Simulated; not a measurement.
# The gap of FeAs2 (Lollingite): a ladder of methods and an error budget

The study climbs from cheap functionals to G0W0 on FeAs2 (Lollingite) and then asks what each convergence step is worth.

Method: density functionals, hybrids, G0W0, plane waves, PAW.

**The experiments to reproduce.**

- Gap 0.2 eV: transport gap from activated resistivity above 200 K, current along a; electrical resistivity, Arrhenius fit; bulk crystal (single crystal grown by chemical vapor transport) (“Huge Thermoelectric Power Factor: FeSb2 versus FeAs2 and RuSb2”, 2009, arxiv:0910.0784).

Report form: the programs' logs are mostly left out.

In doubt: one-shot GW on d or f shells is unsure (steps 6, 7, 8, 9), so the values of those runs are not to be relied on.

## (1) Starting point

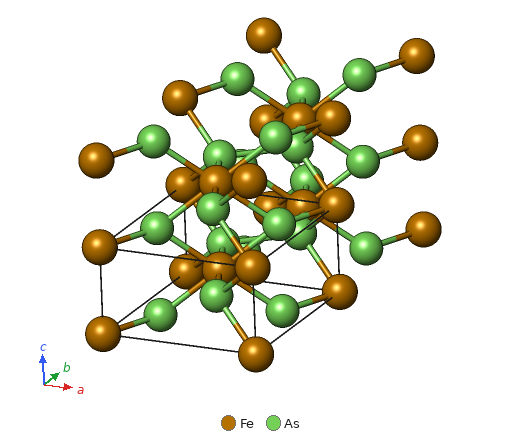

The cell as given, from a free direction (iron orange, arsenic green). 1×2×2 cells are drawn. Some periodic images of atoms are drawn too.

The cell and positions come from the Crystallography Open Database and are kept as given unless a step says otherwise.

## (2) r2SCAN bands

The cheap functional maps the bands first; the places of the edges decide which points the dearer methods must see.

This step: DFT, r2SCAN, plane waves, PAW; PAW set soft_1.

File input.yaml:

```yaml
crystal:
  lattice:
    - [5.3012, 0.0, 0.0]
    - [0.0, 5.9858, 0.0]
    - [0.0, 0.0, 2.8822]
  atoms:
    - { symbol: Fe, position: [0.0, 0.0, 0.0] }
    - { symbol: Fe, position: [0.5, 0.5, 0.5] }
    - { symbol: As, position: [0.1763, 0.3624, 0.0] }
    - { symbol: As, position: [0.8237, 0.6376, 0.0] }
    - { symbol: As, position: [0.6763, 0.1376, 0.5] }
    - { symbol: As, position: [0.3237, 0.8624, 0.5] }
kpoints:
  mp_grid: { grid: [4, 4, 8] }
  band_path:
    path:
      - [[0.0, 0.0, 0.0], [0.5, 0.0, 0.0], [0.5, 0.5, 0.0], [0.0, 0.5, 0.0], [0.0, 0.0, 0.0], [0.0, 0.0, 0.5], [0.5, 0.0, 0.5], [0.5, 0.5, 0.5], [0.0, 0.5, 0.5], [0.0, 0.0, 0.5]]
      - [[0.5, 0.0, 0.0], [0.5, 0.0, 0.5]]
      - [[0.0, 0.5, 0.0], [0.0, 0.5, 0.5]]
      - [[0.5, 0.5, 0.0], [0.5, 0.5, 0.5]]
    npoints: 10
hamiltonian:
  xc: r2scan
  pseudopotentials: { kind: paw, paw: { folder: soft_1 } }
scf:
  occupations: { method: fermi_dirac, width: 0.02 }
  n_extra_bands: 6
output:
  eigenvalues: true
  write_density: true
  write_potential: true
  elf: true
  volumetric_format: npy
```

Command:

```console
dft run input.yaml --threads 4 --pin off --max-ram 138240MiB --backend cuda --events-out ev --progress --plain --runs-dir out --devices 1 --max-vram 26GiB
```

Wall time 26 s (1 × NVIDIA H100 80GB HBM3 (shared by 3 runs) with 4 threads of AMD EPYC 7R13 (Zen 3), shared host); peak memory 1.2 GiB.

This step gave:

- filled bands: 46
- gap: 0.5328 eV
- valence top at: k = (0.000, 0.500, 0.200)
- conduction bottom at: k = (0.000, 0.000, 0.250)
- least direct gap: 0.6931 eV

The gap is indirect, with the least direct gap 0.16 eV higher.

The electronic bands at the labelled points (eV, zero at the top of the highest nominally filled band):

| point | band 43 | band 44 | band 45 | band 46 | band 47 | band 48 | band 49 | band 50 |
| --- | --- | --- | --- | --- | --- | --- | --- | --- |
| Γ | -0.54 | -0.26 | -0.17 | -0.06 | 1.98 | 2.75 | 4.58 | 5.12 |
| X | -0.60 | -0.60 | -0.27 | -0.27 | 3.56 | 3.56 | 4.02 | 4.02 |
| S | -1.03 | -1.03 | -0.21 | -0.21 | 1.76 | 1.76 | 4.72 | 4.72 |
| Y | -0.31 | -0.31 | -0.22 | -0.22 | 2.85 | 2.85 | 3.28 | 3.28 |
| Γ | -0.54 | -0.26 | -0.17 | -0.06 | 1.98 | 2.75 | 4.58 | 5.12 |
| Z | -0.97 | -0.97 | -0.31 | -0.31 | 0.88 | 0.88 | 2.34 | 2.34 |
| U | -0.87 | -0.87 | -0.41 | -0.41 | 1.19 | 1.19 | 2.05 | 2.05 |
| R | -0.79 | -0.79 | -0.03 | -0.03 | 0.97 | 0.97 | 2.87 | 2.87 |
| T | -0.92 | -0.92 | -0.38 | -0.38 | 0.88 | 0.88 | 1.25 | 1.25 |
| Z | -0.97 | -0.97 | -0.31 | -0.31 | 0.88 | 0.88 | 2.34 | 2.34 |
| jump to X | -0.60 | -0.60 | -0.27 | -0.27 | 3.56 | 3.56 | 4.02 | 4.02 |
| U | -0.87 | -0.87 | -0.41 | -0.41 | 1.19 | 1.19 | 2.05 | 2.05 |
| jump to Y | -0.31 | -0.31 | -0.22 | -0.22 | 2.85 | 2.85 | 3.28 | 3.28 |
| T | -0.92 | -0.92 | -0.38 | -0.38 | 0.88 | 0.88 | 1.25 | 1.25 |
| jump to S | -1.03 | -1.03 | -0.21 | -0.21 | 1.76 | 1.76 | 4.72 | 4.72 |
| R | -0.79 | -0.79 | -0.03 | -0.03 | 0.97 | 0.97 | 2.87 | 2.87 |

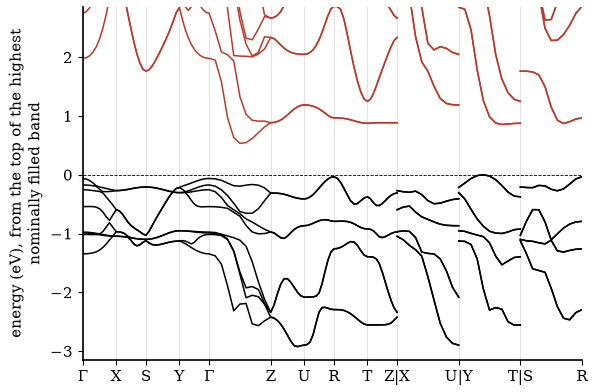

Electronic bands along the path; lines of filled and empty bands in two colours.

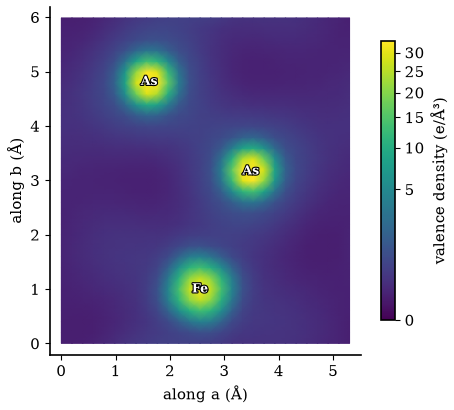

Valence density in the ab plane at fractional z = 0.000, with atoms of Fe and As within 0.2 Å of it. It is the smooth field of the valence electrons, not physical close to the nuclei. The map starts off the cell's origin, so that atoms lie inside it. The colour scale is stretched toward low values.

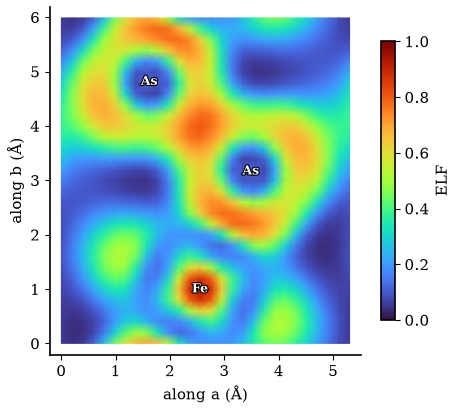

ELF in the ab plane at fractional z = 0.000, with atoms of Fe and As within 0.2 Å of it. It is the smooth field of the valence electrons, not physical close to the nuclei. The map starts off the cell's origin, so that atoms lie inside it.

## (3) r2SCAN+SOC

Spin-orbit coupling can split or shift the edges; a non-collinear run measures by how much.

This step: DFT, r2SCAN with spin-orbit coupling, plane waves, PAW; PAW set soft_1.

File input.yaml:

```yaml
crystal:
  lattice:
    - [5.3012, 0.0, 0.0]
    - [0.0, 5.9858, 0.0]
    - [0.0, 0.0, 2.8822]
  atoms:
    - { symbol: Fe, position: [0.0, 0.0, 0.0] }
    - { symbol: Fe, position: [0.5, 0.5, 0.5] }
    - { symbol: As, position: [0.1763, 0.3624, 0.0] }
    - { symbol: As, position: [0.8237, 0.6376, 0.0] }
    - { symbol: As, position: [0.6763, 0.1376, 0.5] }
    - { symbol: As, position: [0.3237, 0.8624, 0.5] }
kpoints:
  mp_grid: { grid: [4, 4, 8] }
  band_path:
    path:
      - [0.0, 0.0, 0.0]
      - [0.5, 0.0, 0.0]
      - [0.5, 0.5, 0.0]
      - [0.0, 0.5, 0.0]
      - [0.0, 0.0, 0.5]
      - [0.5, 0.0, 0.5]
      - [0.5, 0.5, 0.5]
      - [0.0, 0.5, 0.5]
      - [0.0, 0.5, 0.2]
      - [0.0, 0.0, 0.25]
      - [0.0, 0.25, 0.25]
    npoints: 1
hamiltonian:
  xc: r2scan
  pseudopotentials: { kind: paw_fr, paw: { folder: soft_1 } }
scf:
  occupations: { method: fermi_dirac, width: 0.02 }
  n_extra_bands: 12
magnetization:
  noncollinear: true
  spin_orbit: true
output:
  eigenvalues: true
```

The job ended after 11 s (1 × NVIDIA H100 80GB HBM3 (shared by 3 runs) with 4 threads; peak memory 1.2 GiB).

This step gave:

* gap: 0.5209 eV
* valence top at: k = (0.000, 0.500, 0.200)
* conduction bottom at: k = (0.000, 0.000, 0.250)
* least direct gap: 0.6917 eV

The gap stands −0.01 eV against r2SCAN.

## (4) HSE06

HSE06 mixes in a quarter of exact exchange at short range. Exchange couples all pairs of k points, which makes a full band path dear, so levels are read on the mesh and at chosen points.

This step: DFT, HSE06, plane waves, PAW; PAW set soft_1.

input.yaml, the sections that differ from step 3:

```yaml
kpoints:
  mp_grid: { grid: [4, 4, 6] }
  band_path:
    path:
      - [0.0, 0.0, 0.0]
      - [0.5, 0.0, 0.0]
      - [0.5, 0.5, 0.0]
      - [0.0, 0.5, 0.0]
      - [0.0, 0.0, 0.5]
      - [0.5, 0.0, 0.5]
      - [0.5, 0.5, 0.5]
      - [0.0, 0.5, 0.5]
      - [0.0, 0.5, 0.2]
      - [0.0, 0.0, 0.25]
      - [0.0, 0.25, 0.25]
    npoints: 1
hamiltonian:
  xc: hse06
  pseudopotentials: { kind: paw, paw: { folder: soft_1 } }
scf:
  occupations: { method: fixed }
  n_extra_bands: 6
# crystal, output: as in step 3
# magnetization: removed
```

Run time: 39 s. Hardware: 1 × NVIDIA H100 80GB HBM3 (shared by 3 runs) with 4 threads; peak memory 1.8 GiB.

Numbers from this step:

- gap: 1.336 eV
- valence top at: R
- conduction bottom at: k = (0.000, 0.000, 0.250)
- least direct gap: 1.707 eV

The gap stands +0.80 eV against r2SCAN, and the valence top moves to (0.500, 0.500, 0.500).

## (5) HSE06+SOC

This step: DFT, HSE06 with spin-orbit coupling, plane waves, PAW; PAW set soft_1.

input.yaml: that of step 4 with these lines changed.

```diff
@@ -30,6 +30,9 @@
   xc: hse06
-  pseudopotentials: { kind: paw, paw: { folder: soft_1 } }
+  pseudopotentials: { kind: paw_fr, paw: { folder: soft_1 } }
 scf:
-  occupations: { method: fixed }
-  n_extra_bands: 6
+  occupations: { method: fermi_dirac, width: 0.02 }
+  n_extra_bands: 12
+magnetization:
+  noncollinear: true
+  spin_orbit: true
 output:
```

It took 4.8 min on 1 × NVIDIA H100 80GB HBM3 (shared by 3 runs) with 4 threads; peak memory 3.9 GiB; 15 min of CPU time.

This step gave:

| Item | Value |
| --- | --- |
| gap | 1.344 eV |
| valence top at | R |
| conduction bottom at | k = (0.000, 0.000, 0.250) |
| least direct gap | 1.705 eV |

The gap stands +0.01 eV against HSE06.

## (6) G0W0, 4×4×6 mesh, 239 empty bands, screening to 110 eV, hard PAW files

G0W0 replaces the xc potential by the self-energy, built once from these orbitals. Only a window of levels is corrected, while the sums run over the empty bands that the input names. This step takes hard PAW files.

This step: G0W0 on r2SCAN, plane waves, PAW.

File input.yaml:

```yaml
crystal:
  lattice:
    - [5.3012, 0.0, 0.0]
    - [0.0, 5.9858, 0.0]
    - [0.0, 0.0, 2.8822]
  atoms:
    - { symbol: Fe, position: [0.0, 0.0, 0.0] }
    - { symbol: Fe, position: [0.5, 0.5, 0.5] }
    - { symbol: As, position: [0.1763, 0.3624, 0.0] }
    - { symbol: As, position: [0.8237, 0.6376, 0.0] }
    - { symbol: As, position: [0.6763, 0.1376, 0.5] }
    - { symbol: As, position: [0.3237, 0.8624, 0.5] }
kpoints:
  mp_grid: { grid: [4, 4, 6] }
hamiltonian:
  xc: r2scan
  pseudopotentials: { kind: paw, source: dft }
scf:
  occupations: { method: fixed }
gw:
  n_empty_bands: 239
  ecut_chi: 110.0
  qp_bands: [v2, c2]
  qp_kpoints: band_edges
  screening: { model: contour_deformation }
```

Elapsed: 2.1 min, on 1 × NVIDIA H100 80GB HBM3 (shared by 3 runs) with 4 threads; peak memory 3.2 GiB.

Numbers from this step:

```yaml
bands_summed: 285
rpa_eps_infinity_on_this_mesh_eigenvalues: 20.41, 20.97, 24.14
plane_waves_in_the_screening_matrix: 243
g0w0_gap_on_the_mesh: 0.5620 eV
k_of_the_valence_top: 0, 0.25, 0.1667
k_of_the_conduction_bottom: 0, 0, 0.1667
starting_gap_on_the_mesh: 0.5980 eV
least_direct_g0w0_gap_on_the_computed_points: 0.7225 eV
```

The gap on the mesh goes from 0.60 eV to 0.56 eV, a correction of −0.04 eV, though a band edge has moved to another state. The start differs from the 0.53 eV found before because this mesh misses an edge (the files differ too).

## (7) G0W0, 4×4×6 mesh, 543 empty bands, screening to 190 eV, hard PAW files

Another rung: the empty bands reach about as high as the screening cutoff, so the two stay in balance.

input.yaml: that of step 6 with these lines changed.

```diff
@@ -20,4 +20,4 @@
 gw:
-  n_empty_bands: 239
-  ecut_chi: 110.0
+  n_empty_bands: 543
+  ecut_chi: 190.0
   qp_bands: [v2, c2]
```

Elapsed: 4.1 min, on 1 × NVIDIA H100 80GB HBM3 (shared by 3 runs) with 4 threads; peak memory 5.9 GiB.

This step gave:

* bands summed: 589
* RPA ε∞ on this mesh (eigenvalues): 20.28, 20.92, 24.06
* plane waves in the screening matrix: 549
* G0W0 gap on the mesh: 0.5470 eV
* k of the valence top: 0, 0.25, 0.1667
* k of the conduction bottom: 0, 0, 0.1667
* starting gap on the mesh: 0.5980 eV
* least direct G0W0 gap on the computed points: 0.7270 eV

Against the run with 4×4×6 mesh, 239 empty bands, screening to 110 eV, hard PAW files, the gap moves by −0.015 eV.

## (8) G0W0, 4×4×6 mesh, 921 empty bands, screening to 270 eV, hard PAW files

input.yaml: that of step 7 with these lines changed.

```diff
@@ -20,4 +20,4 @@
 gw:
-  n_empty_bands: 543
-  ecut_chi: 190.0
+  n_empty_bands: 921
+  ecut_chi: 270.0
   qp_bands: [v2, c2]
```

Wall time 7.3 min (1 × NVIDIA H100 80GB HBM3 (shared by 3 runs) with 4 threads); peak memory 11 GiB; 15 min of CPU time.

This step gave:

| Quantity | Value |
| --- | --- |
| bands summed | 967 |
| RPA ε∞ on this mesh (eigenvalues) | 20.26, 20.90, 24.04 |
| plane waves in the screening matrix | 905 |
| q-points in the mesh | 96 |
| G0W0 gap on the mesh | 0.5661 eV |
| k of the valence top | 0, 0.25, 0.1667 |
| k of the conduction bottom | 0, 0, 0.1667 |
| starting gap on the mesh | 0.5980 eV |
| Z at the valence top | 0.6511 |
| Z at the conduction bottom | 0.6958 |
| least direct G0W0 gap on the computed points | 0.7468 eV |

Against the run with 4×4×6 mesh, 543 empty bands, screening to 190 eV, hard PAW files, the gap moves by +0.019 eV.

Limits: finite bands, cutoff and mesh; no spin polarisation; d states lean on the start; no spin-orbit coupling; coarse k mesh. v1 is the top filled band, c1 the lowest empty one. Levels before and after the correction, in eV, zero at the valence-band top of each column:

|  | conduction bottom | valence top |
| --- | --- | --- |
| Kohn-Sham | 0.60 | 0.00 |
| G0W0 | 0.57 | 0.00 |

|  | level | occupation | energy (eV) |
| --- | --- | --- | --- |
| Kohn-Sham | (0 0 0.167) v2 | 2 | -0.391 |
| Kohn-Sham | (0 0 0.167) v1 | 2 | -0.155 |
| Kohn-Sham | (0 0 0.167) c1 | 0 | 0.832 |
| Kohn-Sham | (0 0 0.167) c2 | 0 | 2.041 |
| Kohn-Sham | (0 0.25 0.167) v2 | 2 | -0.307 |
| Kohn-Sham | (0 0.25 0.167) v1 | 2 | -0.030 |
| Kohn-Sham | (0 0.25 0.167) c1 | 0 | 1.059 |
| Kohn-Sham | (0 0.25 0.167) c2 | 0 | 2.166 |
| G0W0 | (0 0 0.167) v2 | 2 | -0.267 |
| G0W0 | (0 0 0.167) v1 | 2 | -0.181 |
| G0W0 | (0 0 0.167) c1 | 0 | 0.566 |
| G0W0 | (0 0 0.167) c2 | 0 | 1.968 |
| G0W0 | (0 0.25 0.167) v2 | 2 | -0.524 |
| G0W0 | (0 0.25 0.167) v1 | 2 | 0.000 |
| G0W0 | (0 0.25 0.167) c1 | 0 | 0.795 |
| G0W0 | (0 0.25 0.167) c2 | 0 | 1.716 |

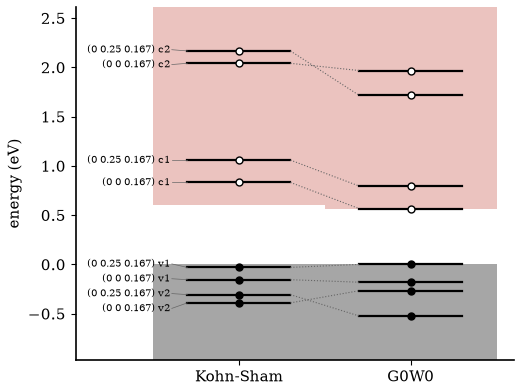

Levels before and after the correction. Shaded: valence and conduction bands. Filled marks are occupied levels, open marks empty ones.

How the two edges are built up, in eV (the quasiparticle level is the starting level plus Σx plus Σc less Vxc):

| run | edge | start | Σx | Σc | Vxc | Z | QP |
| --- | --- | --- | --- | --- | --- | --- | --- |
| 285 bands | valence top | 14.25 | -33.02 | 4.73 | -29.15 | 0.66 | 15.12 |
| 285 bands | conduction bottom | 15.12 | -19.38 | -3.21 | -23.15 | 0.71 | 15.68 |
| 589 bands | valence top | 14.25 | -33.02 | 4.52 | -29.15 | 0.66 | 14.90 |
| 589 bands | conduction bottom | 15.12 | -19.38 | -3.44 | -23.15 | 0.70 | 15.45 |
| 967 bands | valence top | 14.25 | -33.02 | 4.40 | -29.15 | 0.65 | 14.78 |
| 967 bands | conduction bottom | 15.12 | -19.38 | -3.54 | -23.15 | 0.70 | 15.35 |

 Where G0W0 reorders the edges (285 bands, 589 bands and 967 bands), the two states listed lie further apart at the start than the starting gap.

## (9) G0W0@r2SCAN, 6×4×10 mesh, 239 empty bands, screening to 110 eV, hard PAW files

A second mesh at equal bands and cutoff isolates the sampling error. Bands and cutoff differ from the step before, so it is read against an earlier run that matches them.

input.yaml: that of step 8 with these lines changed.

```diff
@@ -13,3 +13,3 @@
 kpoints:
-  mp_grid: { grid: [4, 4, 6] }
+  mp_grid: { grid: [6, 4, 10] }
 hamiltonian:
@@ -20,4 +20,4 @@
 gw:
-  n_empty_bands: 921
-  ecut_chi: 270.0
+  n_empty_bands: 239
+  ecut_chi: 110.0
   qp_bands: [v2, c2]
```

Elapsed: 7 min, on 1 × NVIDIA H100 80GB HBM3 (shared by 3 runs) with 4 threads; peak memory 5 GiB; 13 min of CPU time.

Numbers from this step:

* bands summed: 285
* RPA ε∞ on this mesh (eigenvalues): 19.35, 20.92, 24.03
* plane waves in the screening matrix: 243
* G0W0 gap on the mesh: 0.4957 eV
* k of the valence top: 0, 0.25, 0.2
* k of the conduction bottom: 0, 0, 0.2
* starting gap on the mesh: 0.5495 eV
* least direct G0W0 gap on the computed points: 0.6596 eV

Against the run with 4×4×6 mesh, 239 empty bands, screening to 110 eV, hard PAW files, the gap moves by −0.07 eV, while the start moved by −0.05 eV. A band edge is found at another k point on this mesh.

(Continued in part 2 of 2.)

[Paths, hosts, dates, memory and timing lines, banners, echoed tables and standing remarks are left out of the program output.]

[Logs are printed without paths, hosts, clocks, repeated set-up lines and the standing remarks that a program may print on its own settings, such as how far it seeks lower states.]

[Runs of the session that timed out or met a known fault of the program may be left out.]

[Cells called generated may have been cut or substituted from an entry of the Crystallography Open Database or the Materials Project.]

[Hosts, paths, dates, database ids (printed as entryN), source tags and the programs' standing remarks are cut or masked in the printed files.]
